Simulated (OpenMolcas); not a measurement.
# Tb²⁺ among point charges: CASSCF levels and susceptibility

How does a field of 7 point charges split the states of Tb²⁺, and what χT follows?

The numbers are computed with OpenMolcas 26.06 (state-averaged CASSCF, spin-orbit coupling by RASSI with atomic mean-field integrals), except any that are marked as measured or tabulated.

## Step 1: The atom as given

* Species: Tb²⁺ (terbium, Z = 65, 63 electrons)
* Basis: ANO-RCC-VTZP [8s7p5d3f2g1h], 104 functions
* Scalar Hamiltonian: DKH2, point nucleus
* Inactive shells: 1s 2s 2p 3s 3p 3d 4s 4p 4d 5s 5p
* Active space: 9 electrons in 7 orbitals (4f)
* Some configurations of this space: 4f9
* Orbitals: optimised for the highest spin of each parity, averaged over all roots

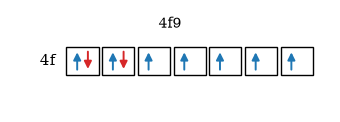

The shells outside the core, filled by Hund's rule for the drawing.

The ion sits among 7 point charges of -0.75 e arranged as a pentagonal bipyramid (D5h), 2.59 Å from the ion, with the axial distance 3.082 Å.

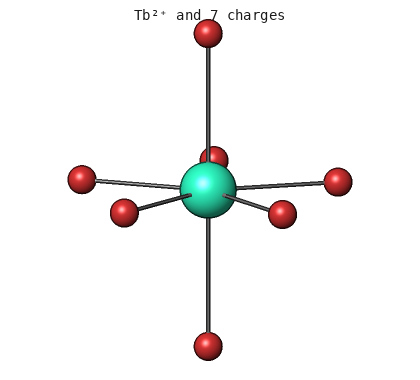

The ion and the point charges (red).

Each step is its own input file, run in one work folder so that later steps find the files of earlier ones. Labels, J, g values, rates, χT and fits are worked out afterwards by a script from the matrices that RASSI stores.

## Step 2: GATEWAY and SEWARD: basis and integrals

The input, a.inp:

```
&GATEWAY
Coord
1

Tb 0.0 0.0 0.0
Basis=ANO-RCC-VTZP
Group=NoSym
NoMove
AngMom=0.0 0.0 0.0
AMFI
XField
7 Angstrom 0
2.590000 0.000000 0.000000 -0.750000
0.800354 2.463236 0.000000 -0.750000
-2.095354 1.522364 0.000000 -0.750000
-2.095354 -1.522364 0.000000 -0.750000
0.800354 -2.463236 0.000000 -0.750000
0.000000 0.000000 3.082100 -0.750000
0.000000 0.000000 -3.082100 -0.750000
&SEWARD
```

Started as:

```console
$ OMP_NUM_THREADS=1 MOLCAS_MEM=2252 MOLCAS_PROJECT=a pymolcas a.inp > a.log
```

The log of the run:

```text
Basis set label: TB.ANO-RCC...8S7P5D3F2G1H.

      Electronic valence basis set:
      ------------------
      Associated Effective Charge  65.000000 au
      Associated Actual Charge     65.000000 au
      Nuclear Model: Point charge

      Shell  nPrim  nBasis  Cartesian Spherical Contaminant
         s      25       8        X
         p      22       7        X
         d      15       5                 X
         f      11       3                 X
         g       4       2                 X
         h       2       1                 X
                  Relativistic Douglas-Kroll-Hess integrals:
                    - DKH order of Hamiltonian: 2
                    - DKH order of Properties : 0
                  Atomic mean-field integrals
```

## Step 3: Reference wave functions, sextets, 21 roots

The input, a.inp:

```
&RASSCF
FileOrb=start.orb
Symmetry=1
Spin=6
nActEl=9 0 0
Inactive=27
Ras2=7
CIRoot=21 21 1
SDav=21
CIMx=300
Iter=120 100
PrWF=0.3
OrbListing=Nothing
MaxOrb=0
>>> COPY $Project.JobIph JOB001
```

start.orb holds the contracted functions of the basis, ordered by shell, or the orbitals of the step before.

The log of the run (excerpt; [...] marks lines left out):

```text
[...]
      Number of active orbitals                  7
[...]
      Spin quantum number                      2.5
[...]
      Active orbitals                            7
[...]
      Number of CSFs                            21
      Number of root(s) required                21
[...]
      Convergence after 20 iterations
[...]
      Natural orbitals and occupation numbers for root  1
      sym 1:   1.016351   1.351951   1.000000   1.351951   1.631697   1.631697   1.016351
      Natural orbitals and occupation numbers for root  2
      sym 1:   1.020223   1.368641   1.611136   1.611136   1.368641   1.020223   1.000000
      Natural orbitals and occupation numbers for root  3
      sym 1:   1.000000   1.368640   1.368640   1.020223   1.611136   1.611136   1.020223
::    RASSCF root number  1 Total energy: -11700.08570577
::    RASSCF root number  2 Total energy: -11700.08546711
::    RASSCF root number  3 Total energy: -11700.08546711
[...]
::    RASSCF root number 18 Total energy: -11700.05227524
::    RASSCF root number 19 Total energy: -11699.94022803
::    RASSCF root number 20 Total energy: -11699.94022803
::    RASSCF root number 21 Total energy: -11699.93540299
```

## Step 4: CASSCF: quartets, 162 roots

The input, a.inp:

```
&RASSCF
FileOrb=start.orb
Symmetry=1
Spin=4
nActEl=9 0 0
Inactive=27
Ras2=7
CIRoot=162 162 1
SDav=224
CIMx=300
Iter=120 100
PrWF=0.3
OrbListing=Nothing
MaxOrb=0
CIOnly
>>> COPY $Project.JobIph JOB002
```

Started as:

```console
$ OMP_NUM_THREADS=1 MOLCAS_MEM=2252 MOLCAS_PROJECT=a pymolcas a.inp > a.log
```

The log of the run (excerpt; [...] marks lines left out):

```text
[...]
      Number of active orbitals                  7
[...]
      Spin quantum number                      1.5
[...]
      Active orbitals                            7
[...]
      Number of CSFs                           224
      Number of root(s) required               162
[...]
      Natural orbitals and occupation numbers for root  1
      sym 1:   1.105404   1.433661   1.234388   1.343742   1.343742   1.433661   1.105404
      Natural orbitals and occupation numbers for root  2
      sym 1:   1.075807   1.418394   1.081529   1.442263   1.349281   1.250046   1.382681
      Natural orbitals and occupation numbers for root  3
      sym 1:   1.075807   1.418394   1.250046   1.349281   1.382681   1.442263   1.081529
::    RASSCF root number  1 Total energy: -11699.98206927
::    RASSCF root number  2 Total energy: -11699.98198047
::    RASSCF root number  3 Total energy: -11699.98198047
[...]
::    RASSCF root number 27 Total energy: -11699.97924399
::    RASSCF root number 28 Total energy: -11699.97924399
::    RASSCF root number 29 Total energy: -11699.97902563
::    RASSCF root number 30 Total energy: -11699.97902490
```

CIOnly: the orbitals of an earlier block are kept, and only the CI is solved.

## Step 5: Reference wave functions, doublets, 162 roots

The input, a.inp:

```
&RASSCF
FileOrb=start.orb
Symmetry=1
Spin=2
nActEl=9 0 0
Inactive=27
Ras2=7
CIRoot=162 162 1
SDav=490
CIMx=300
Iter=120 100
PrWF=0.3
OrbListing=Nothing
MaxOrb=0
CIOnly
>>> COPY $Project.JobIph JOB003
```

The log of the run (excerpt; [...] marks lines left out):

```text
[...]
      Number of active orbitals                  7
[...]
      Spin quantum number                      0.5
[...]
      Active orbitals                            7
[...]
      Number of CSFs                           490
      Number of root(s) required               162
[...]
      Natural orbitals and occupation numbers for root  1
      sym 1:   1.104731   1.498067   1.192046   1.410311   1.104732   1.498067   1.192046
      Natural orbitals and occupation numbers for root  2
      sym 1:   1.270519   1.461487   1.262344   1.028574   1.096633   1.566615   1.313828
      Natural orbitals and occupation numbers for root  3
      sym 1:   1.096633   1.461487   1.566615   1.313828   1.028574   1.262344   1.270519
::    RASSCF root number  1 Total energy: -11699.92994469
::    RASSCF root number  2 Total energy: -11699.92991022
::    RASSCF root number  3 Total energy: -11699.92991022
[...]
::    RASSCF root number 27 Total energy: -11699.92229485
::    RASSCF root number 28 Total energy: -11699.92229485
::    RASSCF root number 29 Total energy: -11699.92227399
::    RASSCF root number 30 Total energy: -11699.92227332
```

CIOnly: the orbitals of an earlier block are kept, and only the CI is solved.

## Step 6: State interaction with spin-orbit coupling

The input, a.inp:

```
&RASSI
NrOfJobIphs=3 21 108 40
1 2 3 4 5 6 7 8 9 10 11 12 13 14 15 16 17 18 19 20 21
1 2 3 4 5 6 7 8 9 10 11 12 13 14 15 16 17 18 19 20 21 22 23 24 25 26 27
28 29 30 31 32 33 34 35 36 37 38 39 40 41 42 43 44 45 46 47 48 49 50 51
52 53 54 55 56 57 58 59 60 61 62 63 64 65 66 67 68 69 70 71 72 73 74 75
76 77 78 79 80 81 82 83 84 85 86 87 88 89 90 91 92 93 94 95 96 97 98 99
100 101 102 103 104 105 106 107 108
1 2 3 4 5 6 7 8 9 10 11 12 13 14 15 16 17 18 19 20 21 22 23 24 25 26 27
28 29 30 31 32 33 34 35 36 37 38 39 40
IphNames
JOB001
JOB002
JOB003
EJob
SpinOrbit
DIPRint=1.0
SOCoupling=1000.0
Subsets=2
Property=9
'ANGMOM' 1 'ANGMOM' 2 'ANGMOM' 3 'MLTPL  1' 1 'MLTPL  1' 2 'MLTPL  1' 3
'AMFI' 1 'AMFI' 2 'AMFI' 3
SOProperty=3
'ANGMOM' 1 'ANGMOM' 2 'ANGMOM' 3
```

The log of the run:

```text
SPIN-FREE ENERGIES:
  (Shifted by EMIN (a.u.) =     -11700.0857057742)

 SF State       Relative EMIN(au)   Rel lowest level(eV)    D:o, cm**(-1)      L_eff

     1             0.0000000000        0.0000000000              0.0000         5.0
     2             0.0002386630        0.0064943501             52.3805         5.0
     3             0.0002386646        0.0064943956             52.3808         5.0
     4             0.0009318242        0.0253562272            204.5118         5.0
     5             0.0009318242        0.0253562272            204.5118         5.0
     6             0.0019994350        0.0544073983            438.8253         5.0
     7             0.0019994350        0.0544073983            438.8253         5.0
     8             0.0032275595        0.0878263676            708.3674         5.0
     9             0.0032275595        0.0878263676            708.3674         5.0
    10             0.0040552643        0.1103493623            890.0276         5.0
    11             0.0040554844        0.1103553528            890.0759         5.0
    12             0.0323308218        0.8797664799           7095.7952         3.0
    13             0.0323308218        0.8797664799           7095.7952         3.0
    14             0.0333422723        0.9072894508           7317.7829         3.0
    15             0.0333533519        0.9075909398           7320.2146         3.0
    16             0.0333533519        0.9075909398           7320.2146         3.0
    17             0.0334305347        0.9096911911           7337.1543         3.0
    18             0.0334305347        0.9096911911           7337.1543         3.0
    22             0.1036365031        2.8200929155          22745.5833         6.0
    23             0.1037253033        2.8225092919          22765.0727         6.0
    24             0.1037253041        2.8225093136          22765.0729         6.0
    25             0.1039936718        2.8298119718          22823.9728         6.0
    26             0.1039936718        2.8298119718          22823.9728         6.0
    27             0.1044115881        2.8411840519          22915.6948         6.0
    28             0.1044115881        2.8411840519          22915.6948         6.0
    29             0.1048353838        2.8527161199          23008.7072         9.0
    30             0.1048353838        2.8527161199          23008.7072         9.0
    31             0.1049233341        2.8551093709          23028.0101         6.0
    32             0.1049233341        2.8551093709          23028.0101         6.0
    33             0.1053899915        2.8678077642          23130.4295         6.0
    34             0.1053903369        2.8678171639          23130.5053         6.0
    35             0.1054549208        2.8695745811          23144.6799         3.1
    36             0.1054549208        2.8695745811          23144.6799         3.1
    37             0.1055258252        2.8715039894          23160.2416         3.0
    38             0.1055683751        2.8726618291          23169.5802         9.0
    39             0.1055683751        2.8726618291          23169.5802         9.0
    40             0.1056453258        2.8747557663          23186.4689         6.0
    41             0.1056453258        2.8747557663          23186.4689         6.0
    42             0.1057419805        2.8773858738          23207.6822         3.0
    43             0.1057419805        2.8773858738          23207.6822         3.0
Eigenvalues of complex Hamiltonian:
   -----------------------------------
  (Shifted by EMIN (a.u.) =     -11700.0857057742)

 SO State       Relative EMIN(au)   Rel lowest level(eV)    D:o, cm**(-1)     J-value

     1            -0.0233993091        0.0000000000              0.0000         7.5
     2            -0.0233993091        0.0000000000              0.0000         7.5
     3            -0.0232184683        0.0049209278             39.6900         7.4
     4            -0.0232184683        0.0049209278             39.6900         7.4
     5            -0.0228617983        0.0146264133            117.9700         7.1
     6            -0.0228617983        0.0146264133            117.9700         7.1
     7            -0.0223418888        0.0287738714            232.0769         6.7
     8            -0.0223418888        0.0287738714            232.0769         6.7
     9            -0.0216851150        0.0466455968            376.2221         6.1
    10            -0.0216851150        0.0466455968            376.2221         6.1
    11            -0.0209435978        0.0668233094            538.9663         5.3
    12            -0.0209435978        0.0668233094            538.9663         5.3
    13            -0.0202142708        0.0866693079            699.0351         4.2
    14            -0.0202142708        0.0866693079            699.0351         4.2
    15            -0.0196565494        0.1018456798            821.4408         2.3
    16            -0.0196565494        0.1018456798            821.4408         2.3
    17            -0.0098858691        0.3677194338           2965.8572         6.5
    18            -0.0098858691        0.3677194338           2965.8572         6.5
    19            -0.0097160921        0.3723393030           3003.1190         6.3
    20            -0.0097160921        0.3723393030           3003.1190         6.3
    21            -0.0093784463        0.3815271130           3077.2237         6.0
    22            -0.0093784463        0.3815271130           3077.2237         6.0
    23            -0.0088812443        0.3950566685           3186.3469         5.6
    24            -0.0088812443        0.3950566685           3186.3469         5.6
    25            -0.0082474899        0.4123020047           3325.4399         4.9
    26            -0.0082474899        0.4123020047           3325.4399         4.9
    27            -0.0075193207        0.4321164976           3485.2546         3.8
    28            -0.0075193207        0.4321164976           3485.2546         3.8
    29            -0.0067359863        0.4534321124           3657.1766         2.1
    30            -0.0067359863        0.4534321124           3657.1766         2.1
    31             0.0000650112        0.6384966835           5149.8231         5.5
    32             0.0000650112        0.6384966835           5149.8231         5.5
    33             0.0002223743        0.6427787515           5184.3603         5.3
    34             0.0002223743        0.6427787515           5184.3603         5.3
    35             0.0005475343        0.6516268046           5255.7246         4.9
    36             0.0005475343        0.6516268046           5255.7246         4.9
    37             0.0010585517        0.6655322971           5367.8800         4.4
    38             0.0010585517        0.6655322971           5367.8800         4.4
    39             0.0017745842        0.6850165329           5525.0309         3.5
    40             0.0017745842        0.6850165329           5525.0309         3.5
    41             0.0027573786        0.7117597308           5740.7294         1.9
Weights of the five most important spin-orbit-free states for each spin-orbit state.

 SO State  Total energy (au)           Spin-free states, spin, and weights
 -------------------------------------------------------------------------------------------------------
    1        -0.023399       1 2.5  0.3847    2 2.5  0.2341    3 2.5  0.2341    4 2.5  0.0495    5 2.5  0.0495
    2        -0.023399       1 2.5  0.3847    2 2.5  0.2341    3 2.5  0.2341    4 2.5  0.0495    5 2.5  0.0495
    3        -0.023218       1 2.5  0.2569    3 2.5  0.2257    2 2.5  0.2257    4 2.5  0.1064    5 2.5  0.1064
    4        -0.023218       1 2.5  0.2569    3 2.5  0.2257    2 2.5  0.2257    4 2.5  0.1064    5 2.5  0.1064
    5        -0.022862       5 2.5  0.1858    4 2.5  0.1858    3 2.5  0.1807    2 2.5  0.1807    1 2.5  0.0922
    6        -0.022862       5 2.5  0.1858    4 2.5  0.1858    3 2.5  0.1807    2 2.5  0.1807    1 2.5  0.0922
    7        -0.022342       5 2.5  0.2214    4 2.5  0.2214    7 2.5  0.1423    6 2.5  0.1423    3 2.5  0.0872
    8        -0.022342       5 2.5  0.2214    4 2.5  0.2214    7 2.5  0.1423    6 2.5  0.1423    3 2.5  0.0872
    9        -0.021685       7 2.5  0.2357    6 2.5  0.2357    5 2.5  0.1478    4 2.5  0.1478    9 2.5  0.0876
   10        -0.021685       7 2.5  0.2357    6 2.5  0.2357    5 2.5  0.1478    4 2.5  0.1478    8 2.5  0.0876
   11        -0.020944       6 2.5  0.2286    7 2.5  0.2286    8 2.5  0.2131    9 2.5  0.2131   10 2.5  0.0367
   12        -0.020944       6 2.5  0.2286    7 2.5  0.2286    9 2.5  0.2131    8 2.5  0.2131   10 2.5  0.0367
```

These steps: 3 min of run time, 1 thread of Arm Neoverse N1, shared host.

Spin-free states:

```tsv
state	degeneracy	E (cm-1)	free-ion L (%)
sextet	1	0	H (100)
sextet	2	52	H (100)
sextet	2	205	H (100)
sextet	2	439	H (100)
sextet	2	708	H (100)
sextet	2	890	H (100)
sextet	2	7096	F (100)
sextet	1	7318	F (100)
sextet	2	7320	F (100)
sextet	2	7337	F (100)
quartet	1	22746	I (100)
quartet	2	22765	I (99)
quartet	2	22824	I (99)
quartet	2	22916	I (98)
quartet	2	23009	M (100)
quartet	2	23028	I (100)
quartet	2	23130	I (100)
quartet	2	23145	F (93)
quartet	1	23160	F (100)
quartet	2	23170	M (100)
quartet	2	23186	I (99)
quartet	2	23208	F (99)
quartet	2	23265	F (96)
quartet	2	23286	M (100)
```

With spin-orbit coupling:

```csv
E (cm-1),Degeneracy,2S+1,J,abs mJ (%),g
0.0,2,6,7.50,1/2 (100),1.37 10.64 10.64
39.7,2,6,7.50,3/2 (100),0.00 0.00 4.10
118.0,2,6,7.50,5/2 (100),0.00 0.00 6.81
232.1,2,6,7.49,7/2 (100),0.00 0.00 9.49
376.2,2,6,7.49,9/2 (100),0.00 0.00 12.14
539.0,2,6,7.50,11/2 (100),0.00 0.00 14.74
699.0,2,6,7.50,13/2 (100),0.00 0.00 17.32
821.4,2,6,7.50,15/2 (100),0.00 0.00 19.92
2966,2,6,6.50,1/2 (100),1.34 9.01 9.01
3003,2,6,6.49,3/2 (100),0.00 0.00 4.01
3077,2,6,6.49,5/2 (100),0.00 0.00 6.63
3186,2,6,6.49,7/2 (100),0.00 0.00 9.19
3325,2,6,6.49,9/2 (100),0.00 0.00 11.66
3485,2,6,6.50,11/2 (100),0.00 0.00 14.09
3657,2,6,6.50,13/2 (100),0.00 0.00 16.57
5150,2,6,5.49,1/2 (100),1.29 7.33 7.33
5184,2,6,5.49,3/2 (100),0.00 0.00 3.84
5256,2,6,5.49,5/2 (100),0.00 0.00 6.29
5368,2,6,5.49,7/2 (100),0.00 0.00 8.60
5525,2,6,5.50,9/2 (100),0.00 0.00 10.81
5741,2,6,5.50,11/2 (100),0.00 0.00 13.06
6826,2,6,4.49,1/2 (100),1.21 5.57 5.57
6863,2,6,4.49,3/2 (100),0.00 0.00 3.53
6950,2,6,4.49,5/2 (100),0.00 0.00 5.57
```

The table of states holds 24 of 90 computed; the rest, higher up, is left out. Principal g values are given for doublets only; a zero marks a field direction without first-order Zeeman splitting.

Powder χT (cm³ K/mol): 7.63 at 2 K, 8.36 at 5 K, 9.54 at 10 K, 11.25 at 20 K, 12.89 at 50 K, 13.52 at 100 K, 13.73 at 150 K, 13.85 at 200 K, 13.91 at 250 K, 13.96 at 300 K.

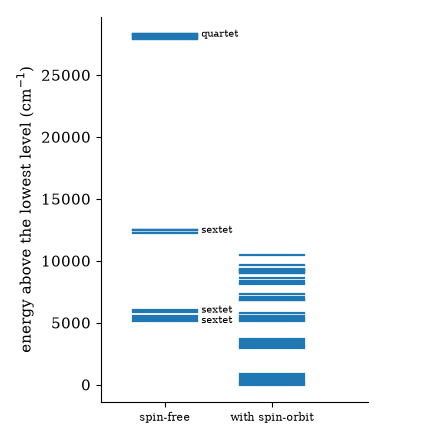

The states in the field without (left) and with (right) spin-orbit coupling.

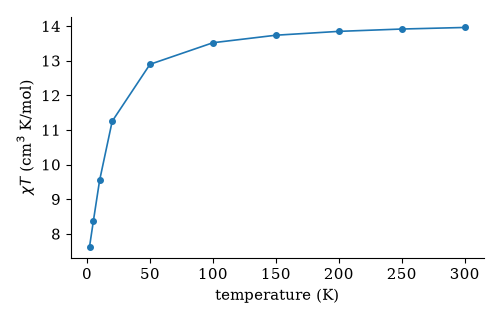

χT against temperature.

Stevens parameters of the J = 15/2 multiplet, 821 cm⁻¹ wide (cm⁻¹): B20 = 5.053e+00, B40 = -3.522e-03, B60 = -5.043e-06.

## Step 7: Outcome

| quantity | value |
| --- | --- |
| method | CASSCF |
| spin-free ground state | sextet, 1-fold in its orbital part |
| first state of the same spin within the active space | sextet at 52.4 cm⁻¹ |
| lowest level | 2-fold, g = 1.37, 10.64, 10.64 |
| next level | 39.7 cm⁻¹ |
| χT at 300 K | 13.96 cm³ K/mol |
| effective moment at 300 K | 10.57 μB |

In words: The spin-free ground state (sextet) comes to 100 % from free-ion H terms and keeps the highest spin of the shell. The quartets, doublets rest on orbitals optimised for another spin in at least one step, which raises them against the optimised states. Not all states of the active space went into the spin-orbit step. High states of lower spin are left out of the spin-orbit mixing, and CASSCF puts spin-flip levels too high. This is an electrostatic model: the charges have no orbitals.
